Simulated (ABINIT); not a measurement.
# Quasiparticle gap of KIO3 (R3) in ABINIT, part 3 of 3

Aim: the G0W0 gap of KIO3 (R3) on PBEsol, step by step.

ABINIT 10.8.3; PBEsol and many-body steps on it, plane waves. Known limits of the many-body steps: not at the basis limit; no spin-orbit coupling; coarse k mesh.

So far. Step 4 (Empty states on the mesh, 2×2×2 mesh, 84 bands): On this mesh the gap is 2.457 eV. Step 5 (Screening, 2×2×2 mesh, 78 bands, screening to 106.1 eV): Local fields lower ε∞ by 15 %. On a Γ-centred mesh this coarse the value itself is usually too large, while a short band sum pulls it down.

**6. Self-energy, 2×2×2 mesh, 78 bands, screening to 106.1 eV**

The self-energy is evaluated for the states that the input lists, and the levels follow from it, in one-shot runs by the linearised quasiparticle equation.

This step: G0W0 on PBEsol, plane waves, norm-conserving pseudopotentials.

Contents of run.abi:

```
acell 3*1.0 Angstrom
rprim 
  3.155098949409 1.821597227778 2.678999402088
  -3.155098949409 1.821597227778 2.678999402088
  0.000000000000 -3.643194455506 2.678999402123
ntypat 3
znucl 19 53 8
natom 5
typat 1 2 3 3 3
xred 
  0.505789000000 0.505789000000 0.505789000000
  0.004742000000 0.004742000000 0.004742000000
  0.599984000000 0.035378000000 0.057337000000
  0.035378000000 0.057337000000 0.599984000000
  0.057337000000 0.599984000000 0.035378000000
pp_dirpath "pseudos"
pseudos "K.upf, I.upf, O.upf"
ecut 36
ngkpt 2 2 2
nshiftk 1
shiftk 0 0 0
kptopt 1
chksymbreak 0
istwfk *1
occopt 1
irdwfk 1
optdriver 4
nband 78
gwcalctyp 0
ecutsigx 36
symsigma 1
nkptgw 2
kptgw 
  0.5000000000 0.5000000000 0.5000000000
  0.0000000000 0.0000000000 0.0000000000
bdgw 
  16 19
  15 20
ecuteps 3.9
irdscr 1
ppmodel 1
indata_prefix "in"
outdata_prefix "out"
tmpdata_prefix "tmp"
```

Command:

```sh
OMP_NUM_THREADS=1 mpirun -n 4 abinit run.abi > log
```

Numbers of over 12 decimals in the logs are rounded to 6 here.

The log of the run:

```text
.Version 10.8.3 of ABINIT. v10.8.2 released Aug 2026.

 Symmetries : space group R3 (#146); Bravais hR (rhombohedral)
[... echo of the input left out ...]
== DATASET  1 ==================================================================
-   mpi_nproc: 4, omp_nthreads: 1 (-1 if OMP is not activated)

--- !DatasetInfo
iteration_state: {dtset: 1, }
dimensions: {natom: 5, nkpt: 4, mband: 78, nsppol: 1, nspinor: 1, nspden: 1, mpw: 6433, }
cutoff_energies: {ecut:  36.0, pawecutdg:  -1.0, }
electrons: {nelect:   3.40000000E+01, charge:   0.00000000E+00, occopt:   1.00000000E+00, tsmear:   1.00000000E-02, }

 SIGMA: Calculation of the GW corrections

 Based on a program developped by R.W. Godby, V. Olevano, G. Onida, and L. Reining.
 Incorporated in ABINIT by V. Olevano, G.-M. Rignanese, and M. Torrent.
.Using double precision arithmetic ; gwpc =  8

[... cell and pseudopotentials left out ...]
--------------------------------------------------------------------------------

 ==== K-mesh for the wavefunctions ====
 Number of points in the irreducible wedge :     4
[... list of points left out ...]
 Together with  3 symmetry operations and time-reversal symmetry
 yields     8 points in the full Brillouin Zone.

 ==== Q-mesh for screening function ====
 Number of points in the irreducible wedge :     4
[... list of points left out ...]
 Together with  3 symmetry operations and time-reversal symmetry
 yields     8 points in the full Brillouin Zone.

 vcoul_init : cutoff-mode = AUXILIARY_FUNCTION
 q-points for optical limit:   1
     1)      0.000010    0.000020    0.000030
 setmesh: FFT mesh size selected  =    48x   48x   48
          total number of points  =       110592

 Number of electrons calculated from density =   34.0000; Expected =   34.0000
 average of density, n =  0.054537
 r_s =    1.6358
 omega_plasma =   22.5269 [eV]

 === KS Band Gaps ===
  >>>> For spin  1
   Minimum direct gap =   2.4574 [eV], located at k-point      :   0.5000  0.5000  0.5000
   Fundamental gap    =   2.4574 [eV], Top of valence bands at :   0.5000  0.5000  0.5000
                                       Bottom of conduction at :   0.5000  0.5000  0.5000
 SIGMA fundamental parameters:
 PLASMON POLE MODEL  1
 number of plane-waves for SigmaX                 6433
 number of plane-waves for SigmaC and W            251
 number of plane-waves for wavefunctions          6433
 number of bands                                    78
 number of independent spin polarizations            1
 number of spinorial components                      1
 number of k-points in IBZ                           4
 number of q-points in IBZ                           4
 number of symmetry operations                       3
 number of k-points in BZ                            8
 number of q-points in BZ                            8
 number of frequencies for dSigma/dE                 9
 frequency step for dSigma/dE [eV]                0.25
 number of omega for Sigma on real axis              0
 max omega for Sigma on real axis  [eV]           0.00
 zcut for avoiding poles [eV]                     0.10

 EPSILON^-1 parameters (SCR file):
 dimension of the eps^-1 matrix on file            251
 dimension of the eps^-1 matrix used               251
 number of plane-waves for wavefunctions          6433
 number of bands                                    78
 number of q-points in IBZ                           4
 number of frequencies                               2
 number of real frequencies                          1
 number of imag frequencies                          1

 matrix elements of self-energy operator (all in [eV])

 Perturbative Calculation

--- !SelfEnergy_ee
iteration_state: {dtset: 1, }
kpoint     : [   0.500,    0.500,    0.500, ]
spin       : 1
KS_gap     :    2.457
QP_gap     :    4.195
Delta_QP_KS:    1.738
data: !SigmaeeData |
     Band     E0 <VxcDFT>   SigX SigC(E0)      Z dSigC/dE  Sig(E)    E-E0       E
       16   1.318 -19.348 -24.620   4.984   0.756  -0.323 -19.566  -0.218   1.100
       17   1.914 -16.956 -20.562   3.248   0.786  -0.273 -17.236  -0.281   1.633
       18   4.371 -13.616  -9.527  -2.292   0.811  -0.233 -12.159   1.457   5.828
       19   4.371 -13.616  -9.527  -2.292   0.811  -0.233 -12.159   1.457   5.828

--- !SelfEnergy_ee
iteration_state: {dtset: 1, }
kpoint     : [   0.000,    0.000,    0.000, ]
spin       : 1
KS_gap     :    5.973
QP_gap     :    7.273
Delta_QP_KS:    1.301
data: !SigmaeeData |
     Band     E0 <VxcDFT>   SigX SigC(E0)      Z dSigC/dE  Sig(E)    E-E0       E
       15   0.613 -18.621 -23.990   4.932   0.756  -0.323 -18.951  -0.330   0.283
       16   0.613 -18.621 -23.990   4.932   0.756  -0.323 -18.951  -0.330   0.283
       17   0.870 -18.685 -24.138   5.048   0.755  -0.325 -18.991  -0.306   0.564
       18   6.843  -9.380  -5.052  -3.148   0.843  -0.186  -8.385   0.995   7.837
       19   8.373 -16.604 -10.953  -3.044   0.787  -0.271 -14.553   2.050  10.424
       20   8.373 -16.604 -10.953  -3.044   0.787  -0.271 -14.553   2.050  10.424

== END DATASET(S) ==============================================================
================================================================================

 -outvars: echo values of variables after computation  --------
           etotal      0.0000000000E+00
            nband          78
             nkpt           4
          spgroup         146
 [... the other variables as echoed above ...]

 Calculation completed.
```

Run time: 6.1 s. Hardware: 4 MPI ranks of Arm Neoverse V1, shared host; peak memory 0.55 GiB; 24 s of CPU time.

Numbers from this step:

```yaml
g0w0_gap_on_the_points_computed: 4.195 eV
starting_gap_on_the_mesh: 2.457 eV
k_of_the_valence_top: 0.5, 0.5, 0.5
k_of_the_conduction_bottom: 0.5, 0.5, 0.5
z_at_the_valence_top: 0.786
z_at_the_conduction_bottom: 0.811
least_direct_g0w0_gap_on_the_computed_points: 4.195 eV
```

The gap on the mesh goes from 2.46 eV to 4.20 eV, a correction of +1.74 eV.

Limits: finite bands, cutoff and mesh; no spin-orbit coupling; coarse k mesh. v1 is the top filled band, c1 the lowest empty one. Levels before and after the correction, in eV, zero at the valence-band top of each column:

```
           conduction bottom  valence top
Kohn-Sham               2.46         0.00
     G0W0               4.20         0.00
```

```
                         level  energy (eV)
Kohn-Sham     (0.5 0.5 0.5) v2       -0.595
Kohn-Sham     (0.5 0.5 0.5) v1        0.000
Kohn-Sham  (0.5 0.5 0.5) c1-c2        2.457
     G0W0     (0.5 0.5 0.5) v2       -0.533
     G0W0     (0.5 0.5 0.5) v1        0.000
     G0W0  (0.5 0.5 0.5) c1-c2        4.195
```

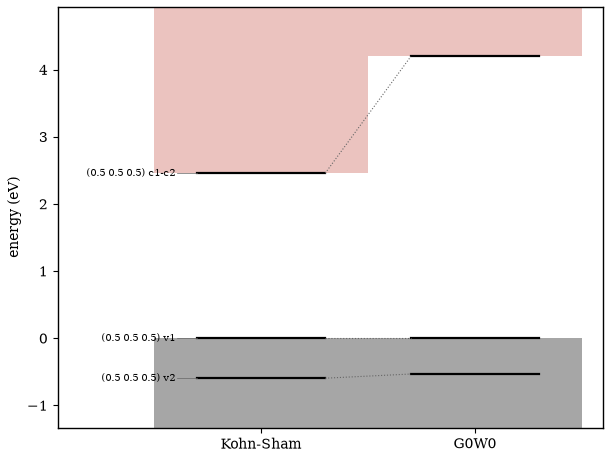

Levels before and after the correction. Shaded: valence and conduction bands.

**7. Where the time went**

Times are wall times on 4 MPI ranks of Arm Neoverse V1, shared host, good to a factor of about two.

```
                          step   time  share  memory (GiB)
                  ground state   30 s   23 %          0.36
bands along the symmetry lines   63 s   49 %          0.41
      empty states on the mesh   20 s   15 %          0.33
                     screening   11 s    8 %          0.71
                   self-energy  6.1 s    5 %          0.55
```

**8. What came out**

```json
{"PBEsol gap": "2.46 eV, direct", "G0W0 gap on the mesh": "4.20 eV", "GW settings": "2×2×2 mesh, 78 bands, screening to 106.1 eV, Godby-Needs plasmon pole", "known limits": "not at the basis limit; no spin-orbit coupling; coarse k mesh"}
```

**Reading.** G0W0 moves the gap on the mesh from 2.46 eV to 4.20 eV (+1.74 eV), with Z of 0.79 and 0.81 at the edges. Local fields lower the RPA ε∞ on this mesh from 5.07 to 4.29; a Γ-centred mesh this coarse tends to raise both, most where the direct gap is narrow, while a short band sum lowers them. Only 2 of the mesh's irreducible points were corrected, so a valley elsewhere could overtake. The dearest step here is «bands along the symmetry lines». Bands and cutoff are finite, so the gap is not at the basis limit. The miss can reach some tenths of an eV and take either sign; the mesh is an error of its own. In the G0W0 run levels were corrected at 2 k points alone, so a gap called «on the mesh» is the least over those, and an edge elsewhere would be missed. The 2×2×2 mesh is coarse for this cell, which bears on the long-range parts of exchange and screening. The many-body steps are scalar-relativistic: spin-orbit coupling is not in them.

[Paths, hosts, dates, memory and timing lines, banners, echoed tables and standing remarks are left out of the program output.]

[Logs are printed without paths, hosts, clocks, repeated set-up lines and the standing remarks that a program may print on its own settings, such as how far it seeks lower states.]

[Runs of the session that timed out or met a known fault of the program may be left out.]

[Hosts, paths, dates, database ids (printed as entryN), source tags and the programs' standing remarks are cut or masked in the printed files.]

[G0W0 gaps are taken among the corrected bands and points alone; a level outside them can change the order at an edge.]

[Where the unnamed code stands beside ABINIT at settings called matched, ABINIT's density can come from a denser mesh and the files from another edition; pairs whose starting gaps differed by over 0.03 eV were left out, so agreement reads better than it is.]
